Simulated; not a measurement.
## Geometry relaxation of ZnO (part 1 of 2)

The run: geometry relaxation of ZnO (P6₃mc, 4 atoms in the cell). Method and program: DFT LDA, scalar-relativistic, plane waves, PAW, no spin polarisation.

The structure derives from an entry of the Crystallography Open Database. It belongs to a series of runs on one base structure; here: relaxed at 35 GPa.

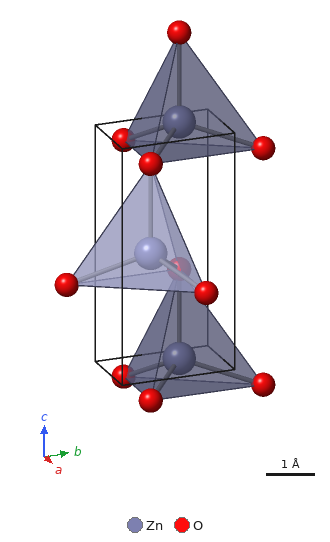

Figure 1. The structure as given in the input (polyhedral view of the cell of the calculation, seen slightly off an axis; polyhedra are completed across the faces of the cell).

Results in brief

- outcome: converged
- space group (tolerance 0.01 Å): P6₃mc (186)
- electrons treated: 36
- free energy: −7603.3243 eV
- Fermi energy: 10.226 eV
- gap on the k-point mesh: 1.03 eV
- pressure: 34.99 GPa
- final volume: 38.84 Å³
- largest force (length of the vector) at the end: under 0.001 eV/Å
- final cell: a = 3.017 Å, b = 3.017 Å, c = 4.928 Å, α = 90.00°, β = 90.00°, γ = 120.00°
- hardware: 1 thread of AMD EPYC (Zen 5), 32 GiB of memory available, shared host
- wall time: 19 s
- peak memory: 0.44 GiB

Remarks

The cell was relaxed to the target pressure of the input; what is minimised is then the enthalpy E + pV.

Input file
```yaml
crystal:
  lattice:
    - [3.0898083277, 0.0, 0.0]
    - [-1.5449041639, 2.6758525046, 0.0]
    - [0.0, 0.0, 5.0041205247]
  atoms:
    - { symbol: Zn, position: [0.3333333333, 0.6666666667, 0.0022030308] }
    - { symbol: Zn, position: [0.6666666667, 0.3333333333, 0.5022030308] }
    - { symbol: O, position: [0.3333333333, 0.6666666667, 0.3798969692] }
    - { symbol: O, position: [0.6666666667, 0.3333333333, 0.8798969692] }
basis:
  ecutwfc: 420
kpoints:
  mp_grid: { grid: [12, 12, 6] }
hamiltonian:
  xc: lda
scf:
  occupations: { method: fixed }
output:
  forces: true
  stress: true
  eigenvalues: true
  write_density: true
  write_potential: true
  elf: true
  volumetric_format: npy
relax:
  adjacent_minimum: "off"
  f_tol: 0.001
  max_steps: 60
  cell: { stress_tol: 0.02, p_target: 35.0 }
```

Command:
```bash
dft run input.yaml --threads 1 --pin off --max-ram 3072MiB --backend cpu --events-out ev --progress --plain --runs-dir out
```

Log
```
Engine: dft, x86_64-unknown-linux-gnu
Pseudopotentials: kind: paw
Pseudopotential: Zn, paw, valence charge 12, recommended cutoff 420 eV (normal), Zn.paw
Pseudopotential: O, paw, valence charge 6, recommended cutoff 420 eV (normal), O.paw
Functional definition: SPW92
  exchange = slater_x
  correlation = pw_c
Crystal: 4 atoms, lattice volume = 41.373 Å³
Basis set: ecut = 420 eV, 785 PW (Γ)
Bands: 22, of which v1, the nominal top of the filled ones, is band 18 counted from 1 (17 counted from 0)
Symmetry: 12 space group operations
Space group: P63mc (ITA 186), of the structure as read, at distance tolerance 3.5e-5 Å
k-points: 76 of 864 (time reversal used)
Non-local potential: Zn, projectors of the file, l = 0: 2, l = 1: 2, l = 2: 3, l = 3: 1
Non-local potential: O, projectors of the file, l = 0: 2, l = 1: 2, l = 2: 1
PAW form: soft (Blöchl's): semilocal exchange-correlation on the pseudo side does not see the compensation charge
PAW frozen core: Zn, regenerated for the run's functional, and the local potential with it (the file was generated under x = pbe(κ = 0.804, μ = 0.2195149727645171), c = pbe(β = 0.06672455060314922))
PAW frozen core: O, regenerated for the run's functional, and the local potential with it (the file was generated under x = pbe(κ = 0.804, μ = 0.2195149727645171), c = pbe(β = 0.06672455060314922))
PAW one-centre angular grid: Zn, 590 points (default); XC on 64 Gauss nodes
PAW one-centre angular grid: O, 110 points (default); XC on 64 Gauss nodes
Initial density: superposition of atomic densities (neutral atoms: chi_scale 0, normalization atom), corrected by the library's trained network
Initial wavefunctions: pseudopotential atomic-orbital guess
Functional: x = slater, c = lda
SCF iter   1: F=—  HF=-7603.766548 eV  |F-HF|=—  |Δ(HF+E_count)|=         —  Δρ=1.80e-2  dr2=1.08e-1  ethr=1.77e-3  ⟨swp⟩=5.1  Hψ=6738  notcnv=0  defer=142
preconditioner: auto → Resta (q_TF=auto, 2.666 Å⁻¹)  ε∞=7.5  [insulator: Δε(μ)=0.779 eV  Ē_g=13.534 eV  n_scr=22 (ndim 8)  ℏωp=34.6 eV  f_vac=0.017  ε∞_Penn≈7.5]
SCF iter   2: F=—  HF=-7603.736898 eV  |F-HF|=—  |Δ(HF+E_count)|=   2.96e-2  Δρ=3.56e-3  dr2=2.84e-3  ethr=3.00e-4  ⟨swp⟩=3.0  Hψ=3805  notcnv=0  defer=147
SCF iter   3: F=—  HF=-7603.736133 eV  |F-HF|=—  |Δ(HF+E_count)|=   7.65e-4  Δρ=2.13e-3  dr2=9.55e-4  ethr=7.88e-6  ⟨swp⟩=3.0  Hψ=2856  notcnv=0  defer=152
SCF iter   4: F=—  HF=-7603.735957 eV  |F-HF|=—  |Δ(HF+E_count)|=   1.77e-4  Δρ=8.84e-4  dr2=2.13e-4  ethr=2.65e-6  ⟨swp⟩=2.0  Hψ=3005  notcnv=0  defer=152
SCF iter   5: F=—  HF=-7603.735825 eV  |F-HF|=—  |Δ(HF+E_count)|=   1.31e-4  Δρ=1.91e-4  dr2=1.04e-5  ethr=5.92e-7  ⟨swp⟩=2.0  Hψ=2995  notcnv=0  defer=149
SCF iter   6: F=—  HF=-7603.735831 eV  |F-HF|=—  |Δ(HF+E_count)|=   5.46e-6  Δρ=2.11e-5  dr2=1.29e-7  ethr=2.88e-8  ⟨swp⟩=2.3  Hψ=2921  notcnv=0
SCF iter   7: F=-7603.735831 eV  HF=-7603.735831 eV  |F-HF|=1.27e-8  |Δ(HF+E_count)|=   1.14e-7  Δρ=8.77e-6  dr2=2.72e-8  ethr=2.78e-10  ⟨swp⟩=8.5  Hψ=11431  notcnv=0
SCF 1 converged in 7 iterations: F = -7603.735831 eV  dr2 = 2.72e-8
  greatest PAW one-centre occupation: 0.988 electrons in one spin orbital (limit 2), on the Zn atom at site 0 (counted from 0), in its partial waves of l = 2
relax step   1: F+E_penalty+E_count = -7603.73583082 eV  Δ(F+E_penalty+E_count) = +0.000e0 eV  max|allowed force component| = 2.201e-4 eV/Å  Δτ_max = 0.0000 Å  P = +17.987 GPa  Ω = 41.373 Å³  (7 SCF iters, dr2 threshold 1.00e-7 eV, accepted)
Crystal: 4 atoms, lattice volume = 39.703 Å³
Initial density: handed on by an earlier stage of this run
Initial wavefunctions: those handed on with the density
iter 1 solved again at ethr=3.06e-5 eV; its pass at ethr=3.10e-3 eV (dr2=1.10e-2 eV) is discarded
SCF iter   1: F=—  HF=-7603.506725 eV  |F-HF|=—  |Δ(HF+E_count)|=         —  Δρ=5.88e-3  dr2=1.10e-2  ethr=3.06e-5  ⟨swp⟩=1.8  Hψ=8014  notcnv=0  defer=146
preconditioner: auto → none  [insulator: Δε(μ)=1.059 eV  Ē_g=13.957 eV  n_scr=10 (ndim 8)  ℏωp=35.4 eV  f_vac=0.009  ε∞_Penn≈7.4]
SCF iter   2: F=—  HF=-7603.503954 eV  |F-HF|=—  |Δ(HF+E_count)|=   2.77e-3  Δρ=3.13e-3  dr2=2.35e-3  ethr=3.06e-5  ⟨swp⟩=2.0  Hψ=3196  notcnv=0  defer=152
SCF iter   3: F=—  HF=-7603.503261 eV  |F-HF|=—  |Δ(HF+E_count)|=   6.93e-4  Δρ=7.08e-4  dr2=8.57e-5  ethr=6.53e-6  ⟨swp⟩=2.0  Hψ=3094  notcnv=0  defer=152
SCF iter   4: F=—  HF=-7603.503283 eV  |F-HF|=—  |Δ(HF+E_count)|=   2.23e-5  Δρ=4.03e-4  dr2=4.56e-5  ethr=2.38e-7  ⟨swp⟩=2.0  Hψ=2994  notcnv=0  defer=61
SCF iter   5: F=—  HF=-7603.503258 eV  |F-HF|=—  |Δ(HF+E_count)|=   2.47e-5  Δρ=4.78e-5  dr2=4.59e-7  ethr=1.27e-7  ⟨swp⟩=2.0  Hψ=2884  notcnv=0
SCF iter   6: F=-7603.503258 eV  HF=-7603.503258 eV  |F-HF|=1.44e-9  |Δ(HF+E_count)|=   6.56e-8  Δρ=2.47e-6  dr2=2.00e-9  ethr=1.11e-9  ⟨swp⟩=9.2  Hψ=12105  notcnv=0
SCF 2 converged in 6 iterations: F = -7603.503258 eV  dr2 = 2.00e-9
  greatest PAW one-centre occupation: 0.988 electrons in one spin orbital (limit 2), on the Zn atom at site 1 (counted from 0), in its partial waves of l = 2
relax step   2: F+E_penalty+E_count = -7603.50325806 eV  Δ(F+E_penalty+E_count) = +2.326e-1 eV  max|allowed force component| = 8.640e-4 eV/Å  Δτ_max = 0.0006 Å  P = +28.992 GPa  Ω = 39.703 Å³  energy of the carried Pulay correction = +1.050e-2 eV  (6 SCF iters, dr2 threshold 4.00e-7 eV, accepted)
Crystal: 4 atoms, lattice volume = 38.847 Å³
Basis set: ecut = 420 eV, 737 PW (Γ)
iter 1 solved again at ethr=9.06e-6 eV; its pass at ethr=3.10e-3 eV (dr2=3.26e-3 eV) is discarded
SCF iter   1: F=—  HF=-7603.337953 eV  |F-HF|=—  |Δ(HF+E_count)|=         —  Δρ=3.34e-3  dr2=3.45e-3  ethr=9.06e-6  ⟨swp⟩=1.4  Hψ=7839  notcnv=0  defer=131
preconditioner: auto → none  [insulator: Δε(μ)=1.066 eV  Ē_g=14.118 eV  n_scr=10 (ndim 8)  ℏωp=35.7 eV  f_vac=0.009  ε∞_Penn≈7.4]
SCF iter   2: F=—  HF=-7603.337079 eV  |F-HF|=—  |Δ(HF+E_count)|=   8.74e-4  Δρ=1.75e-3  dr2=7.19e-4  ethr=9.06e-6  ⟨swp⟩=2.0  Hψ=3197  notcnv=0  defer=152
SCF iter   3: F=—  HF=-7603.336867 eV  |F-HF|=—  |Δ(HF+E_count)|=   2.12e-4  Δρ=3.80e-4  dr2=2.39e-5  ethr=2.00e-6  ⟨swp⟩=2.1  Hψ=3094  notcnv=0  defer=150
SCF iter   4: F=—  HF=-7603.336875 eV  |F-HF|=—  |Δ(HF+E_count)|=   8.11e-6  Δρ=2.26e-4  dr2=1.37e-5  ethr=6.64e-8  ⟨swp⟩=2.0  Hψ=2890  notcnv=0
SCF iter   5: F=-7603.336868 eV  HF=-7603.336868 eV  |F-HF|=2.17e-8  |Δ(HF+E_count)|=   7.60e-6  Δρ=1.94e-5  dr2=7.51e-8  ethr=1.11e-9  ⟨swp⟩=8.9  Hψ=14199  notcnv=0
SCF 3 converged in 5 iterations: F = -7603.336868 eV  dr2 = 7.51e-8
relax step   3: F+E_penalty+E_count = -7603.33686750 eV  Δ(F+E_penalty+E_count) = +1.664e-1 eV  max|allowed force component| = 9.133e-3 eV/Å  Δτ_max = 0.0000 Å  P = +35.520 GPa  Ω = 38.847 Å³  energy of the carried Pulay correction = +1.605e-2 eV  (5 SCF iters, dr2 threshold 4.00e-7 eV, accepted)
Crystal: 4 atoms, lattice volume = 38.914 Å³
iter 1 solved again at ethr=7.02e-8 eV; its pass at ethr=3.10e-3 eV (dr2=2.53e-5 eV) is discarded
SCF iter   1: F=—  HF=-7603.351109 eV  |F-HF|=—  |Δ(HF+E_count)|=         —  Δρ=2.89e-4  dr2=2.49e-5  ethr=7.02e-8  ⟨swp⟩=2.0  Hψ=7602  notcnv=0  defer=2
preconditioner: auto → none  [insulator: Δε(μ)=1.030 eV  Ē_g=14.087 eV  n_scr=10 (ndim 8)  ℏωp=35.7 eV  f_vac=0.010  ε∞_Penn≈7.4]
SCF iter   2: F=—  HF=-7603.351103 eV  |F-HF|=—  |Δ(HF+E_count)|=   6.47e-6  Δρ=1.43e-4  dr2=4.84e-6  ethr=6.92e-8  ⟨swp⟩=2.0  Hψ=3040  notcnv=0  defer=2
SCF iter   3: F=-7603.351101 eV  HF=-7603.351101 eV  |F-HF|=8.29e-8  |Δ(HF+E_count)|=   1.48e-6  Δρ=3.37e-5  dr2=2.01e-7  ethr=1.11e-9  ⟨swp⟩=8.4  Hψ=13551  notcnv=0
SCF 4 converged in 3 iterations: F = -7603.351101 eV  dr2 = 2.01e-7
relax step   4: F+E_penalty+E_count = -7603.35110122 eV  Δ(F+E_penalty+E_count) = -1.423e-2 eV  max|allowed force component| = 1.190e-2 eV/Å  Δτ_max = 0.0003 Å  P = +34.989 GPa  Ω = 38.914 Å³  energy of the carried Pulay correction = +1.562e-2 eV  (3 SCF iters, dr2 threshold 4.00e-7 eV, accepted)
Crystal: 4 atoms, lattice volume = 38.919 Å³
iter 1 solved again at ethr=5.68e-8 eV; its pass at ethr=3.10e-3 eV (dr2=2.05e-5 eV) is discarded
SCF iter   1: F=—  HF=-7603.352276 eV  |F-HF|=—  |Δ(HF+E_count)|=         —  Δρ=3.61e-4  dr2=1.99e-5  ethr=5.68e-8  ⟨swp⟩=2.5  Hψ=7887  notcnv=0  defer=152
preconditioner: auto → none  [insulator: Δε(μ)=1.030 eV  Ē_g=14.088 eV  n_scr=10 (ndim 8)  ℏωp=35.7 eV  f_vac=0.010  ε∞_Penn≈7.4]
SCF iter   2: F=—  HF=-7603.352268 eV  |F-HF|=—  |Δ(HF+E_count)|=   8.64e-6  Δρ=1.42e-4  dr2=2.36e-6  ethr=5.53e-8  ⟨swp⟩=2.8  Hψ=3076  notcnv=0  defer=1
SCF iter   3: F=—  HF=-7603.352267 eV  |F-HF|=—  |Δ(HF+E_count)|=   4.40e-7  Δρ=3.93e-5  dr2=3.31e-7  ethr=6.56e-9  ⟨swp⟩=2.0  Hψ=2831  notcnv=0  defer=1
SCF iter   4: F=—  HF=-7603.352267 eV  |F-HF|=—  |Δ(HF+E_count)|=   7.00e-8  Δρ=1.52e-5  dr2=4.14e-8  ethr=9.19e-10  ⟨swp⟩=2.0  Hψ=3028  notcnv=0  defer=1
SCF iter   5: F=-7603.352267 eV  HF=-7603.352267 eV  |F-HF|=4.61e-9  |Δ(HF+E_count)|=   1.47e-9  Δρ=5.28e-6  dr2=4.23e-9  ethr=2.46e-11  ⟨swp⟩=8.2  Hψ=11253  notcnv=0
SCF 5 converged in 5 iterations: F = -7603.352267 eV  dr2 = 4.23e-9
relax step   5: F+E_penalty+E_count = -7603.35226732 eV  Δ(F+E_penalty+E_count) = -1.166e-3 eV  max|allowed force component| = 9.793e-3 eV/Å  Δτ_max = 0.0014 Å  P = +34.940 GPa  Ω = 38.919 Å³  energy of the carried Pulay correction = +1.559e-2 eV  (5 SCF iters, dr2 threshold 8.85e-9 eV, accepted)
Crystal: 4 atoms, lattice volume = 38.911 Å³
Basis set: ecut = 420 eV, 749 PW (Γ)
iter 1 solved again at ethr=6.76e-7 eV; its pass at ethr=3.10e-3 eV (dr2=2.43e-4 eV) is discarded
SCF iter   1: F=—  HF=-7603.350775 eV  |F-HF|=—  |Δ(HF+E_count)|=         —  Δρ=1.24e-3  dr2=2.33e-4  ethr=6.76e-7  ⟨swp⟩=2.5  Hψ=7962  notcnv=0  defer=137
preconditioner: auto → none  [insulator: Δε(μ)=1.025 eV  Ē_g=14.093 eV  n_scr=10 (ndim 8)  ℏωp=35.7 eV  f_vac=0.010  ε∞_Penn≈7.4]
SCF iter   2: F=—  HF=-7603.350669 eV  |F-HF|=—  |Δ(HF+E_count)|=   1.06e-4  Δρ=4.77e-4  dr2=2.63e-5  ethr=6.47e-7  ⟨swp⟩=2.8  Hψ=3083  notcnv=0  defer=126
SCF iter   3: F=—  HF=-7603.350659 eV  |F-HF|=—  |Δ(HF+E_count)|=   1.01e-5  Δρ=9.06e-5  dr2=1.07e-6  ethr=7.30e-8  ⟨swp⟩=2.0  Hψ=2709  notcnv=0  defer=5
SCF iter   4: F=—  HF=-7603.350660 eV  |F-HF|=—  |Δ(HF+E_count)|=   9.55e-7  Δρ=5.86e-5  dr2=7.11e-7  ethr=2.97e-9  ⟨swp⟩=2.0  Hψ=2888  notcnv=0
SCF iter   5: F=—  HF=-7603.350659 eV  |F-HF|=—  |Δ(HF+E_count)|=   3.69e-7  Δρ=8.62e-6  dr2=1.63e-8  ethr=1.98e-9  ⟨swp⟩=2.0  Hψ=2883  notcnv=0
SCF iter   6: F=-7603.350659 eV  HF=-7603.350659 eV  |F-HF|=6.82e-11  |Δ(HF+E_count)|=   2.24e-9  Δρ=3.14e-6  dr2=1.45e-9  ethr=3.79e-11  ⟨swp⟩=8.1  Hψ=11008  notcnv=0
SCF 6 converged in 6 iterations: F = -7603.350659 eV  dr2 = 1.45e-9
relax step   6: F+E_penalty+E_count = -7603.35065925 eV  Δ(F+E_penalty+E_count) = +1.608e-3 eV  max|allowed force component| = 5.975e-4 eV/Å  Δτ_max = 0.0051 Å  P = +34.968 GPa  Ω = 38.911 Å³  energy of the carried Pulay correction = +1.565e-2 eV  (6 SCF iters, dr2 threshold 1.36e-8 eV, accepted)
Crystal: 4 atoms, lattice volume = 38.907 Å³
iter 1 solved again at ethr=1.70e-10 eV; its pass at ethr=3.10e-3 eV (dr2=6.14e-8 eV) is discarded
SCF iter   1: F=—  HF=-7603.349842 eV  |F-HF|=—  |Δ(HF+E_count)|=         —  Δρ=1.45e-5  dr2=6.24e-8  ethr=1.70e-10  ⟨swp⟩=2.1  Hψ=7616  notcnv=0
preconditioner: auto → none  [insulator: Δε(μ)=1.026 eV  Ē_g=14.094 eV  n_scr=10 (ndim 8)  ℏωp=35.7 eV  f_vac=0.010  ε∞_Penn≈7.4]
SCF iter   2: F=—  HF=-7603.349842 eV  |F-HF|=—  |Δ(HF+E_count)|=   1.69e-8  Δρ=7.67e-6  dr2=1.31e-8  ethr=1.70e-10  ⟨swp⟩=2.0  Hψ=3040  notcnv=0
SCF iter   3: F=-7603.349842 eV  HF=-7603.349842 eV  |F-HF|=2.14e-10  |Δ(HF+E_count)|=   3.80e-9  Δρ=2.20e-6  dr2=6.62e-10  ethr=9.01e-12  ⟨swp⟩=7.5  Hψ=10264  notcnv=0
SCF 7 converged in 3 iterations: F = -7603.349842 eV  dr2 = 6.62e-10
relax step   7: F+E_penalty+E_count = -7603.34984172 eV  Δ(F+E_penalty+E_count) = +8.175e-4 eV  max|allowed force component| = 6.289e-4 eV/Å  Δτ_max = 0.0000 Å  P = +34.998 GPa  Ω = 38.907 Å³  energy of the carried Pulay correction = +1.567e-2 eV  (3 SCF iters, dr2 threshold 3.24e-9 eV, accepted)
Initial wavefunctions: pseudopotential atomic-orbital guess (no wavefunctions were taken with the density)
iter 1 solved again at ethr=8.23e-8 eV; its pass at ethr=3.10e-3 eV (dr2=2.96e-5 eV) is discarded
SCF iter   1: F=—  HF=-7603.338368 eV  |F-HF|=—  |Δ(HF+E_count)|=         —  Δρ=5.65e-4  dr2=1.79e-5  ethr=8.23e-8  ⟨swp⟩=2.9  Hψ=11246  notcnv=0  defer=146
preconditioner: auto → none  [insulator: Δε(μ)=1.025 eV  Ē_g=14.094 eV  n_scr=10 (ndim 8)  ℏωp=35.7 eV  f_vac=0.010  ε∞_Penn≈7.4]
SCF iter   2: F=—  HF=-7603.338366 eV  |F-HF|=—  |Δ(HF+E_count)|=   1.73e-6  Δρ=2.91e-4  dr2=9.47e-6  ethr=4.97e-8  ⟨swp⟩=2.0  Hψ=3037  notcnv=0  defer=62
SCF iter   3: F=—  HF=-7603.338365 eV  |F-HF|=—  |Δ(HF+E_count)|=   1.13e-6  Δρ=1.31e-4  dr2=2.14e-6  ethr=2.63e-8  ⟨swp⟩=2.1  Hψ=2829  notcnv=0  defer=7
SCF iter   4: F=—  HF=-7603.338365 eV  |F-HF|=—  |Δ(HF+E_count)|=   6.79e-8  Δρ=1.33e-5  dr2=1.81e-8  ethr=5.95e-9  ⟨swp⟩=2.0  Hψ=3002  notcnv=0
SCF iter   5: F=—  HF=-7603.338365 eV  |F-HF|=—  |Δ(HF+E_count)|=   1.04e-9  Δρ=6.25e-6  dr2=5.20e-9  ethr=5.03e-11  ⟨swp⟩=2.0  Hψ=2941  notcnv=0
SCF iter   6: F=—  HF=-7603.338365 eV  |F-HF|=—  |Δ(HF+E_count)|=  5.55e-10  Δρ=1.51e-6  dr2=2.90e-10  ethr=1.44e-11  ⟨swp⟩=2.2  Hψ=3048  notcnv=0
SCF iter   7: F=-7603.338365 eV  HF=-7603.338365 eV  |F-HF|=1.82e-12  |Δ(HF+E_count)|=  2.55e-11  Δρ=1.84e-7  dr2=4.21e-12  ethr=1.00e-12  ⟨swp⟩=5.3  Hψ=10315  notcnv=0
SCF 8 converged in 7 iterations: F = -7603.338365 eV  dr2 = 4.21e-12
relax step   8: F+E_penalty+E_count = -7603.33836504 eV  Δ(F+E_penalty+E_count) = +1.148e-2 eV  max|allowed force component| = 1.287e-4 eV/Å  Δτ_max = 0.0000 Å  P = +34.489 GPa  Ω = 38.907 Å³  stress off target by 5.26e-1 GPa  SCF on the basis re-selected at this cell (its energy is not comparable with the rows above)  (7 SCF iters)
basis re-selected at this cell: Δ(F+E_penalty+E_count) = +1.148e-2 eV, ΔP = -0.510 GPa vs the last step (what re-selecting the basis moved, of the pressure what is left beyond the Pulay correction that the steps carried, after the strain that the cell walked since its last selection, with what the two solves' SCF thresholds leave and, on support functions, any second-order correction that the steps lacked; it is no measure of the basis error at this ecutwfc). This SCF's stress stands 5.26e-1 GPa from its target on what of the cell is left free (relax.cell.stress_tol is 2.00e-2 GPa) and its largest allowed force component is 1.29e-4 eV/Å (relax.f_tol is 1.00e-3 eV/Å): not within both, so this SCF does not close the relaxation
Crystal: 4 atoms, lattice volume = 38.842 Å³
iter 1 solved again at ethr=7.86e-8 eV; its pass at ethr=3.10e-3 eV (dr2=2.83e-5 eV) is discarded
```
